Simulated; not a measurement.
# Run report: Rb₂FeHgF₆, single-point calculation

- system: Rb₂FeHgF₆ (Fm-3m, 10 atoms in the cell)
- method: DFT PBE+U, scalar-relativistic, plane waves, PAW, Ueff = 5.3 eV on Fe d, spin-polarised

The structure derives from a Materials Project entry. Figures and captions count atoms from 1; the log counts them from 0 in places.

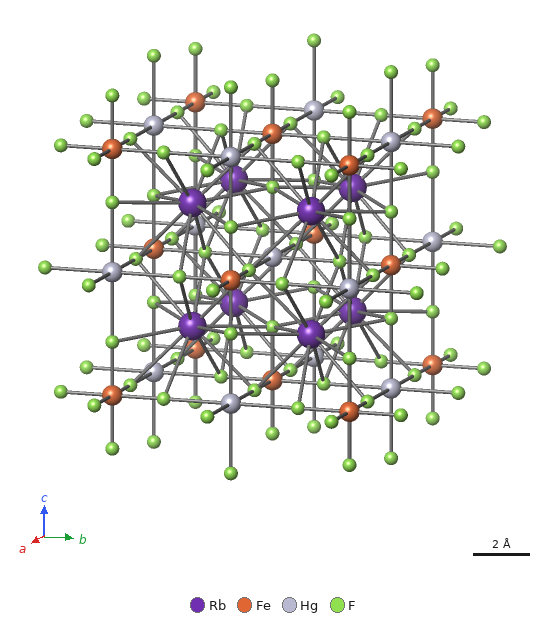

**Figure 1.** The structure (ball-and-stick view of the cell 4 times as large as that of the calculation, set on its symmetry axes, seen slightly off an axis; bonded neighbours outside the cell are drawn too). An atom can appear more than once, as a periodic image.

### Summary

- outcome: converged
- space group (tolerance 0.01 Å): Fm-3m (225)
- electrons treated: 96
- free energy: −29682.2894 eV
- Fermi energy: 5.151 eV
- gap on the k-point mesh: none (metallic)
- net moment of the cell: 4.14 μB
- integrated absolute moment: 5.17 μB
- largest force (length of the vector): 0.128 eV/Å
- hardware: 2 threads of Arm Neoverse N1, 98 GiB of memory available, shared host
- wall time: 25 s (CPU time 48 s)
- peak memory: 0.75 GiB

### Notes

Warnings of the run: the state was not tested for a lower one. Spin–orbit coupling is left out, which matters for Hg.

### Input file
```yaml
crystal:
  lattice:
    - [0.0, 4.534866769, 4.534866769]
    - [4.534866769, 0.0, 4.534866769]
    - [4.534866769, 4.534866769, 0.0]
  atoms:
    - { symbol: Rb, position: [0.25, 0.25, 0.25] }
    - { symbol: Rb, position: [0.75, 0.75, 0.75] }
    - { symbol: Fe, position: [0.0, 0.0, 0.0], spin: 3.98 }
    - { symbol: Hg, position: [0.5, 0.5, 0.5], spin: -0.21 }
    - { symbol: F, position: [0.216594, 0.216594, 0.783406], spin: 0.04 }
    - { symbol: F, position: [0.216594, 0.783406, 0.783406], spin: 0.04 }
    - { symbol: F, position: [0.783406, 0.783406, 0.216594], spin: 0.04 }
    - { symbol: F, position: [0.216594, 0.783406, 0.216594], spin: 0.04 }
    - { symbol: F, position: [0.783406, 0.216594, 0.783406], spin: 0.04 }
    - { symbol: F, position: [0.783406, 0.216594, 0.216594], spin: 0.04 }
magnetization:
  spin_polarized: true
basis:
  ecutwfc: 420
  fft_grid_basis: typed
kpoints:
  mp_grid: { grid: [6, 6, 6] }
hamiltonian:
  xc: pbe
  hubbard: { sites: [{ species: Fe, l: d, u_eff: 5.3 }] }
  pseudopotentials: { kind: paw }
scf:
  occupations: { method: gaussian, width: 0.05 }
  n_extra_bands: 14
output:
  forces: true
  stress: false
  eigenvalues: true
  bader: false
  write_density: false
  volumetric_format: npy
  populations: true
  band_densities:
    - { e_range: [-0.25, 0.25] }
    - { e_range: [-1.2, 0.0] }
    - { e_range: [0.0, 1.2] }
    - { e_range: [1.82, 2.7] }
    - { e_range: [-0.64, 0.96] }
    - { e_range: [-6.68, -1.82] }
    - { e_range: [-8.72, -8.41] }
  dos:
    e_range: [-30, 8]
    de: 0.02
    method: { smearing: { sigma: 0.03, scheme: gaussian } }
    projected: { site_lists: { F: [F], Fe: [Fe], Hg: [Hg], Rb: [Rb] } }
checkpoint:
  read: start.run
  write: ck
  compress: false
  write_wavefunctions: false
  write_every: 100000
```

Command:
```bash
dft run input.yaml --threads 2 --pin off --max-ram 4096MiB --backend cpu --events-out ev --progress --plain --runs-dir out
```

### Output
```
Warning: checkpoint.read: spin seed differs: saved d6b4f2820a5c…, current 42bb58c02a53…; the loaded state replaces the seed-built initial guess (but the starting_ns of a DFT+U solve that opens without the state's occupation matrices), so the run may converge into the producing seed's basin, or, where the symmetry group that follows from this deck's starting moments and starting_ns does not hold the saved magnetisation, lose that magnetisation at its first build. Where atoms have moved since the state was saved, this difference can also decide whether moments are moved with them. A self-consistent run of this deck without the state starts from its starting moments and, under a DFT+U term, its starting_ns
Rb: projections on atomic orbitals take those of the free atom [Ar 3d10] 4s2 4p6 5s1, of charge +0.00 (hamiltonian.pseudopotentials.projection_atoms); the dataset's partial waves leave at most 2.5e-6 of an orbital's norm unspanned inside its sphere
Fe: projections on atomic orbitals take those of the free atom [Ne] 3s2 3p6 3d6 4s2, of charge +0.00 (hamiltonian.pseudopotentials.projection_atoms); the dataset's partial waves leave at most 1.1e-6 of an orbital's norm unspanned inside its sphere
Hg: projections on atomic orbitals take those of the free atom [Kr 4d10 4f14] 5s2 5p6 5d10 6s2, of charge +0.00 (hamiltonian.pseudopotentials.projection_atoms); the dataset's partial waves leave at most 1.0e-4 of an orbital's norm unspanned inside its sphere
F: projections on atomic orbitals take those of the free atom [He] 2s2 2p5, of charge +0.00 (hamiltonian.pseudopotentials.projection_atoms); the dataset's partial waves leave at most 1.6e-8 of an orbital's norm unspanned inside its sphere
scf.n_extra_bands = 14 over 48 filled bands (N_el = 96.0): the run solves 62 bands
Engine: dft, aarch64-unknown-linux-gnu
Pseudopotentials: kind: paw
Pseudopotential: Rb, paw, valence charge 9, recommended cutoff 420 eV (normal), Rb.paw
Pseudopotential: Fe, paw, valence charge 16, recommended cutoff 420 eV (normal), Fe.paw
Pseudopotential: Hg, paw, valence charge 20, recommended cutoff 420 eV (normal), Hg.paw
Pseudopotential: F, paw, valence charge 7, recommended cutoff 420 eV (normal), F.paw
Functional definition: PBE
  parameter kappa = 0.804
  parameter beta = 0.06672455060314922
  exchange = pbe_x(kappa = kappa, mu = beta*pi^2/3)
  correlation = pbe_c(beta = beta)
Crystal: 10 atoms, lattice volume = 186.519 Å³
Basis set: ecut = 420 eV, 3695 PW (Γ), exchange–correlation on 90×90×90 points (8 copies of the dense FFT grid, shifted against one another)
Bands: 62, of which v1, the nominal top of the filled ones, is band 48 counted from 1 (47 counted from 0)
Symmetry: 48 space group operations
Space group: Fm-3m (ITA 225), of the structure as read, at distance tolerance 5.7e-5 Å
Magnetic group: BNS 225.116 (UNI 1618), of the structure as read, at distance tolerance 5.7e-5 Å
k-points: 16 of 216
Non-local potential: Rb, projectors of the file, l = 0: 3, l = 1: 2, l = 2: 2
Non-local potential: Fe, projectors of the file, l = 0: 3, l = 1: 2, l = 2: 3, l = 3: 1
Non-local potential: Hg, projectors of the file, l = 0: 3, l = 1: 2, l = 2: 2, l = 3: 1
Non-local potential: F, projectors of the file, l = 0: 2, l = 1: 2, l = 2: 1
PAW form: soft (Blöchl's): semilocal exchange-correlation on the pseudo side does not see the compensation charge
PAW one-centre angular grid: Rb, 110 points (default); XC on 64 Gauss nodes
PAW one-centre angular grid: Fe, 590 points (default); XC on 64 Gauss nodes
PAW one-centre angular grid: Hg, 590 points (default); XC on 64 Gauss nodes
PAW one-centre angular grid: F, 110 points (default); XC on 64 Gauss nodes
Initial density: read from a saved state, or passed on in memory by an earlier SCF of this step, an earlier step, the calling program or the single point that the run made first
Stability of the state it starts from, as read at its close in the collinear treatment: not read negative (Ritz values of 1 − χ₀K, real part plus size of imaginary part, from 0.86 to 0.91, by its mixing steps under the symmetry group of the SCF that read it); its run was given moments
Starting moments: Σ|m| = 4.43 μB on 8 of 10 sites; this step starts from the density that it was given
Initial wavefunctions: pseudopotential atomic-orbital guess
Functional: x = pbe(κ = 0.804, μ = 0.2195149727645171), c = pbe(β = 0.06672455060314922)
iter 1 solved again at ethr=1.86e-7 eV; its pass at ethr=3.10e-3 eV (dr2=1.79e-4 eV) is discarded
SCF iter   1: F=—  HF=-29682.289243 eV  |F-HF|=—  |Δ(HF+E_count)|=         —  Δρ=2.31e-6 (↑1.20e-6 ↓2.31e-6)  dr2=3.52e-8  dr2_m=1.48e-9  M=4.138 μB ∫|m|=5.170 μB  β_m=0.30  ethr=1.86e-7  ⟨swp⟩=3.5  Hψ=14007  notcnv=0  defer=2
eigensolver tolerance schedule: the retry pair's looser diagonalisation over-reported the residual by 5091.21 of it (diagonalisation noise at 0.44 of the residual, at the tolerance the schedule requests for it); recorded, not acted on — ethr = c·dr2/N_el stays at c = 1.0e-1
preconditioner: auto → Resta (q_TF=auto, 2.442 Å⁻¹)  ε∞=3.6  [insulator: Δε(μ)=0.142 eV  Ē_g=15.186 eV  σ=0.050 eV  W_gap=0.70  n_scr=58 (ndim 8)  ℏωp=24.3 eV  f_vac=0.127  D(μ)=1.98/eV (n_scr^D=14)  ε∞_Penn≈3.6]
spin=Collinear: Resta preconditioning applied to the charge; magnetization (m = ρ↑ − ρ↓) channel mixes plain (no charge-response kernel on spin).
SCF iter   2: F=—  HF=-29682.289404 eV  |F-HF|=—  |Δ(HF+E_count)|=   1.61e-4  Δρ=9.95e-7 (↑9.95e-7 ↓9.23e-7)  dr2=1.23e-8  dr2_m=2.28e-10  M=4.138 μB ∫|m|=5.170 μB  β_m=0.42  ethr=3.66e-11  ⟨swp⟩=8.9  Hψ=9861  notcnv=0
SCF iter   3: F=-29682.289404 eV  HF=-29682.289404 eV  |F-HF|=0.00e0  |Δ(HF+E_count)|=   1.92e-9  Δρ=9.85e-7 (↑5.97e-7 ↓9.85e-7)  dr2=5.95e-9  dr2_m=1.92e-10  M=4.138 μB ∫|m|=5.170 μB  ethr=1.28e-11  ⟨swp⟩=1.2  Hψ=5212  notcnv=0
SCF 1 converged in 3 iterations: F = -29682.289404 eV  dr2 = 5.95e-9
  greatest PAW one-centre occupation: 1.002 electrons in one spin orbital (limit 2), on the Fe atom at site 2 (counted from 0), in its partial waves of l = 1
SCF converged after 3 iterations
Magnetization: 4.1381 μB (50.0690 up, 45.9310 down)
Absolute magnetization: 5.1722 μB (∫|ρ↑−ρ↓|, with the PAW one-centre terms)
Spin contamination: 0.6307 ħ² per cell (⟨S²⟩ above its minimum at these occupations)
Per-site moments (μB) at R_I (Å): [(-0.0026557988250085875, 1.328628326401786), (-0.002655798825008548, 1.328628326401786), (3.977672244484914, 0.8103355696959484), (-0.20535769752928448, 1.0602969725165516), (0.043327924678603, 0.8103355696959484), (0.04332792467860325, 0.8103355696959484), (0.04332792467860306, 0.8103355696959484), (0.043327924678603136, 0.8103355696959484), (0.043327924678603066, 0.8103355696959484), (0.04332792467860309, 0.8103355696959484)]
Free energy (F): -29682.289404 eV
Harris-Foulkes:  -29682.289404 eV  (|F-HF|=0.00e0)
Internal energy: -29682.286928 eV  (E = F + TS)
E sigma→0 (E₀):  -29682.288166 eV
Entropy (-TS):   -0.002476 eV (-0.248 meV/atom)
Fermi energy:    5.151165 eV
--- Per-component energies (eV) ---
  E_band       = -1343.574179
  E_kinetic    = 2556.633430
  E_local      = -12285.127014  (includes V_loc(G=0)·N_el)
  E_nonlocal   = 1086.319972
  E_hartree    = 4906.484245
  E_xc         = -1073.977767
  E_vxc        = -1295.339405  (∫ρ·V_xc dr)
  E_hubbard    = 1.604571  (on-site DFT+U / exact-exchange correction)
  E_vhub       = -11.843118  (the Hubbard potential's part of the band-sum identity)
  E_paw        = -17749.073309  (= ΣΔE_a)
  E_vpaw       = -1207.200616  (= ΣTr[D̂ρ^β])
  E_aug_tail   = 0.014670  (compensation charges beyond the density's cutoff)
  E_ewald      = -7125.165727
  E_smearing   = -0.002476  (= −TS)
  E_closure    = -0.000000  (closes the sum)
  Σ components = -29682.289404   (vs F -29682.289404, Δ=0.00e0)
--- Forces (eV/Å), atoms counted from 1 ---
  atom   1  Rb    -0.00000000    -0.00000000     0.00000000
  atom   2  Rb    -0.00000000    -0.00000000     0.00000000
  atom   3  Fe     0.00000000    -0.00000000     0.00000000
  atom   4  Hg     0.00000000     0.00000000    -0.00000000
  atom   5  F     -0.00000000    -0.00000000     0.12843674
  atom   6  F     -0.12843674     0.00000000     0.00000000
  atom   7  F      0.00000000     0.00000000    -0.12843674
  atom   8  F      0.00000000     0.12843674    -0.00000000
  atom   9  F      0.00000000    -0.12843674    -0.00000000
  atom  10  F      0.12843674     0.00000000    -0.00000000
  max |Σ_I F_I| component: 2.78e-17 eV/Å
--- Band table (eV; the first three rows and the last of 32) ---
  k-point 0 ↑: bands = ["-108.0700", "-87.3298", "-56.5583", "-56.5583", "-56.5583", "-53.2719", "-53.2719", "-53.2719", "-20.6080", "-20.5799", "-17.6275", "-17.2896", "-17.2896", "-17.2486", "-17.2486", "-17.2486", "-4.8458", "-4.8458", "-4.8458", "-4.6700", "-4.6700", "-4.6700", "-3.4961", "-3.4961", "-3.2889", "-3.2889", "-3.2889", "-1.5016", "-0.0929", "-0.0929", "-0.0729", "-0.0729", "-0.0729", "0.1461", "0.1461", "0.1461", "1.6387", "1.6387", "1.6387", "1.6836", "1.6836", "1.6836", "1.7500", "1.7500", "1.7500", "2.1457", "2.1457", "2.1457", "3.3037", "3.3037", "4.7611", "10.5403", "10.6485", "10.6485", "10.6485", "11.5586", "11.5586", "13.9891", "13.9891", "13.9891", "14.1590", "14.7329"]
  k-point 1 ↑: bands = ["-108.0700", "-87.3298", "-56.5583", "-56.5583", "-56.5583", "-53.2719", "-53.2719", "-53.2719", "-20.6055", "-20.5813", "-17.6244", "-17.2909", "-17.2909", "-17.2558", "-17.2478", "-17.2478", "-4.8280", "-4.8280", "-4.8075", "-4.6751", "-4.6751", "-4.6652", "-3.4835", "-3.4835", "-3.3047", "-3.2936", "-3.2936", "-1.4102", "-0.4104", "-0.4104", "-0.1191", "-0.0780", "-0.0780", "0.0722", "0.5270", "0.5270", "1.5725", "1.5968", "1.5968", "1.6397", "1.6983", "1.7025", "1.7025", "1.7896", "1.7896", "2.1163", "2.1163", "2.1297", "3.1729", "3.1729", "4.9796", "9.9862", "10.7934", "10.7934", "11.4775", "11.7194", "11.7194", "13.5599", "13.8648", "13.8648", "13.8769", "14.4930"]
  k-point 2 ↑: bands = ["-108.0700", "-87.3298", "-56.5583", "-56.5583", "-56.5583", "-53.2719", "-53.2719", "-53.2719", "-20.5990", "-20.5852", "-17.6176", "-17.2933", "-17.2933", "-17.2707", "-17.2461", "-17.2461", "-4.7847", "-4.7847", "-4.7262", "-4.6926", "-4.6926", "-4.6562", "-3.4578", "-3.4578", "-3.3384", "-3.3031", "-3.3031", "-1.1676", "-0.6917", "-0.6917", "-0.3144", "-0.0882", "-0.0882", "-0.0474", "0.9530", "0.9530", "1.4066", "1.5079", "1.5404", "1.5404", "1.7134", "1.7134", "1.7315", "1.9125", "1.9125", "2.0581", "2.0581", "2.0934", "2.8497", "2.8497", "5.3838", "9.7133", "11.0930", "11.0930", "12.0797", "12.1773", "12.1773", "13.2978", "13.5873", "13.5873", "13.6214", "13.7919"]
  k-point 15 ↓: bands = ["-108.0826", "-82.1980", "-56.5857", "-56.5857", "-56.5857", "-48.2626", "-48.2626", "-48.2626", "-20.5947", "-20.5901", "-17.5178", "-17.1714", "-17.1602", "-17.1572", "-17.1029", "-17.0816", "-4.7575", "-4.7336", "-4.7296", "-4.6701", "-4.6314", "-4.6140", "-1.3120", "-0.8985", "-0.6285", "-0.3563", "-0.2843", "-0.2520", "-0.0217", "0.3382", "0.4060", "0.8120", "0.8207", "0.9002", "1.0815", "1.2026", "1.4849", "1.6123", "1.6927", "1.7121", "1.7625", "1.8943", "2.1613", "2.1782", "2.1784", "4.7782", "7.0134", "7.0344", "7.0508", "7.2762", "7.7527", "10.1511", "10.7115", "11.1016", "12.1347", "12.3601", "12.3857", "13.4897", "13.5924", "13.8467", "13.8745", "14.2502"]
Occupation matrices written to [file]
--- Löwdin populations: 10 sites ---
  site symbol       q [e]    m [muB]
     0     Rb      8.1989    -0.0133
     1     Rb      8.1989    -0.0133
     2     Fe     14.1632     4.1931
     3     Hg     19.1103    -0.5059
     4      F      7.6625     0.0741
     5      F      7.6625     0.0741
     6      F      7.6625     0.0741
     7      F      7.6625     0.0741
     8      F      7.6625     0.0741
     9      F      7.6625     0.0741
  spilling = 0.003687 (of n_electrons = 96.000000)
--- Band densities, each state counted as filled ---
  window                                       electrons  max residual (eV)  cut levels
  e_range: [-0.25, 0.25]             0.157407 + 0.722222             9.7e-5           0
  e_range: [-1.2, 0]                 0.069444 + 0.981481             3.7e-6           0
  e_range: [0, 1.2]                  0.930556 + 0.018519             1.4e-4           0
  e_range: [1.82, 2.7]               0.000000 + 5.000000             1.6e-4           0
  e_range: [-0.64, 0.96]             1.000000 + 1.000000             1.4e-4           0
  e_range: [-6.68, -1.82]          23.000000 + 23.000000             4.5e-6           0
  e_range: [-8.72, -8.41]            5.000000 + 0.000000             7.5e-7           0
```

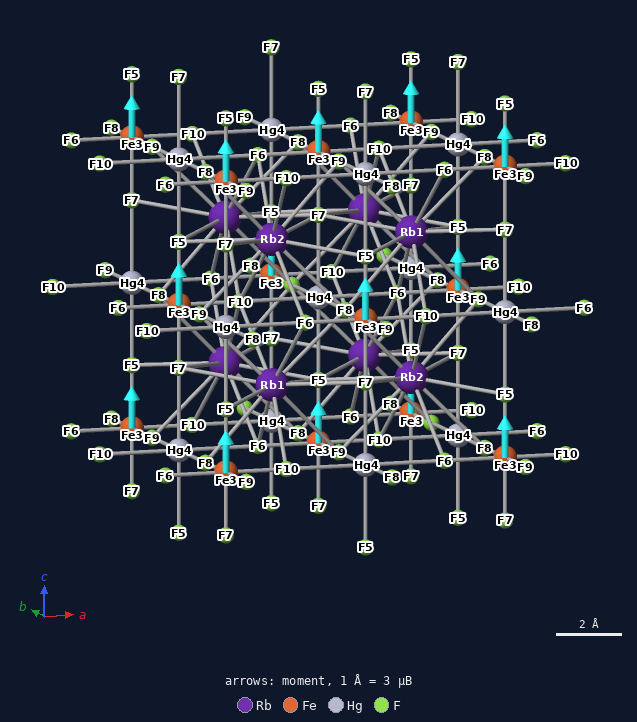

**Figure 2.** Magnetic moments of the sites as teal arrows (ball-and-stick view of the cell 4 times as large as that of the calculation, set on its symmetry axes, seen slightly off an axis; bonded neighbours outside the cell are drawn too; atoms are numbered from 1 in the order of the input); small moments hardly show. The run is collinear, so the axis drawn is arbitrary. Site moments: Fe3 (3.98 μB); Hg4 (−0.21 μB). They are counted near the atoms and needn't add up to the moment of the cell.

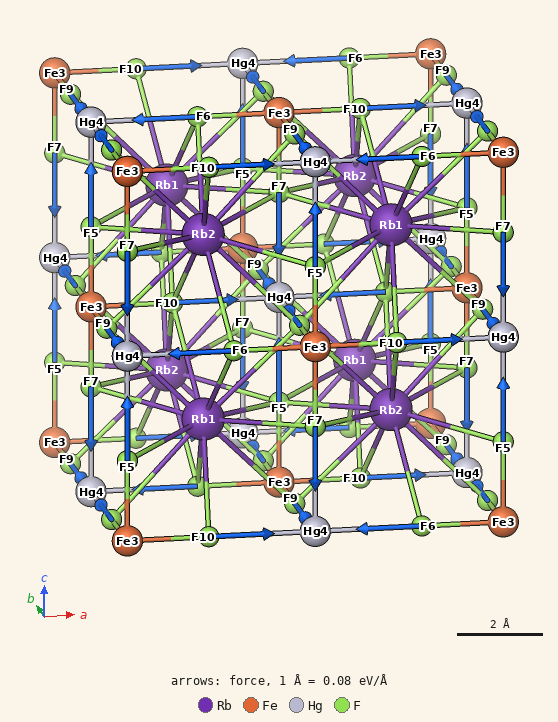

**Figure 3.** Forces on the atoms as blue arrows (ball-and-stick view of the cell 4 times as large as that of the calculation, set on its symmetry axes, seen slightly off an axis; atoms are numbered from 1 in the order of the input). The largest act on all 6 F atoms (0.13 eV/Å). The geometry is not a stationary point of this energy.

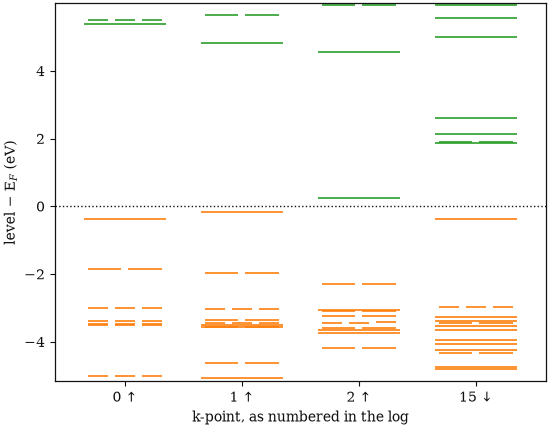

**Figure 4.** Kohn–Sham levels near the Fermi level (dotted) at the few k-points that the log prints; levels within 0.02 eV of each other stand side by side. The system is metallic on the full mesh.
